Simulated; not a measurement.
# How the atoms sit in ZrRh

ZrRh in the trigonal space group R3̄m, with a = 4.575 Å and c = 22.825 Å. This is the relaxed structure, by PBEsol.

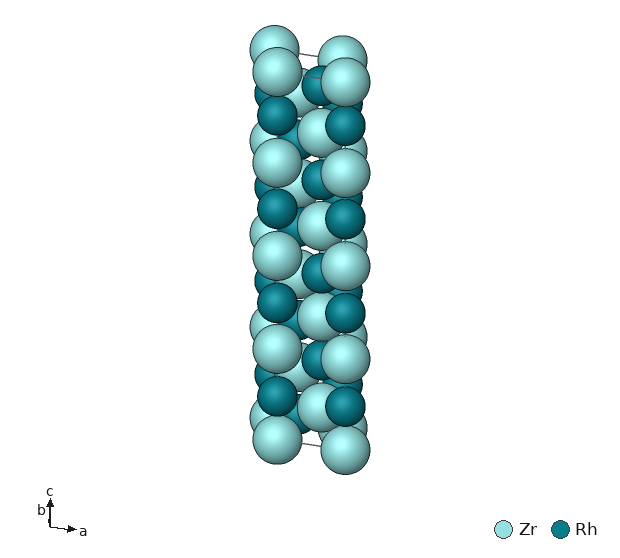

Balls are drawn so that nearest neighbours touch.

Each Zr has eight Rh and six Zr neighbours, 2.69–3.29 Å away. Each Rh has eight Zr neighbours, 2.69–2.95 Å away, at the corners of a distorted cube.

The conventional cell holds 12 formula units in 413.7 Å³, which makes a density of 9.35 g/cm³.

Run time: 3 min on 4 threads of Arm Neoverse V1, shared host (cell relaxation, PBEsol, ZrRh, 8 atoms, k-mesh 10×10×10, cutoff 420 eV).
